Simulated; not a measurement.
# Electronic density of states of Al₅W

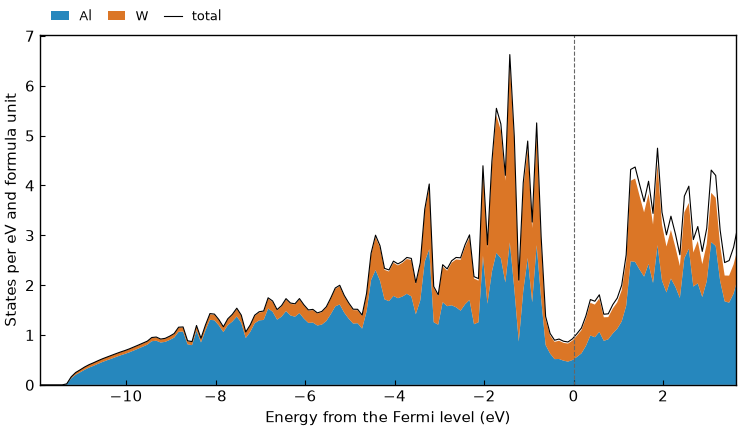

Al₅W in the hexagonal space group P6₃22, a = 4.864 Å and c = 8.832 Å. Computed with LDA (a plane-wave cutoff of 420 eV and 12 × 12 × 4 k-points); the density of states was taken on 12 × 12 × 6 k-points. Zero is the Fermi level.

At the Fermi level the density of states is 0.96 states per eV and formula unit, a mix of Al 3p (42 %), W 5d (41 %) and Al 3s (13 %). The Fermi level lies at a dip of the curve, which within 1.5 eV rises to 6.6 below and 4.4 above. The tallest filled peak in the plot stands near −1.4 eV and is a mix of W 5d (51 %) and Al 3p (36 %).

The run has no spin–orbit coupling, which matters for W. Whether Al₅W takes this structure at room conditions isn't tested here.

Measured cost: 32 s on 4 threads of Arm Neoverse V2, shared host (SCF, states at listed k-points, bands and DOS, LDA, Al5W, 12 atoms, k-mesh 12×12×4, cutoff 420 eV, dense mesh 12×12×6).
